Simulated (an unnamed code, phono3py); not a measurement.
# Thermal conductivity of Si

Si in the cubic space group Fd3̄m, a = 5.444 Å. r²SCAN force constants from the unnamed code, conductivity by phono3py, at the computed lattice constants; third-order terms from a 3 × 3 × 3 supercell, between atoms up to 4.7 Å apart, 19 × 19 × 19 phonon wavevectors.

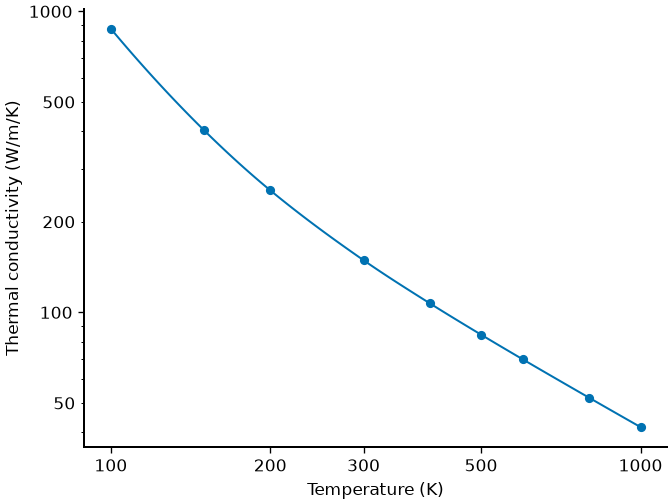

At 300 K the lattice conducts 150 W/m/K. From 300 K up the conductivity falls as T to the power −1.06, close to the 1/T that scattering between three phonons gives. Three-phonon scattering and scattering by natural isotopes are included in the relaxation-time approximation, which counts normal processes as resistive and so tends to lie low. Four-phonon processes, which would lower the values, aren't included, nor are surfaces and defects, which limit real samples at low temperature.

The crystal structure behind this run, an ordinary form of Si, was measured under non-ambient conditions.

Measured cost of the runs behind these results (r2SCAN, Si, 2 atoms in the unit cell, third-order supercell 3×3×3, dense mesh 19×19×19), all on 8 threads of Intel Xeon at 2.70GHz, shared host:

| program | run | k-mesh | cutoff | q-mesh | supercell | wall time |
| --- | --- | --- | --- | --- | --- | --- |
| unnamed code | finite-displacement phonons and thermal conductivity | 6×6×6 | 500 eV | 6×6×6 | – | 31 min |
| phono3py | three-phonon scattering from given force constants | – | – | – | 6×6×6 | 33 s |
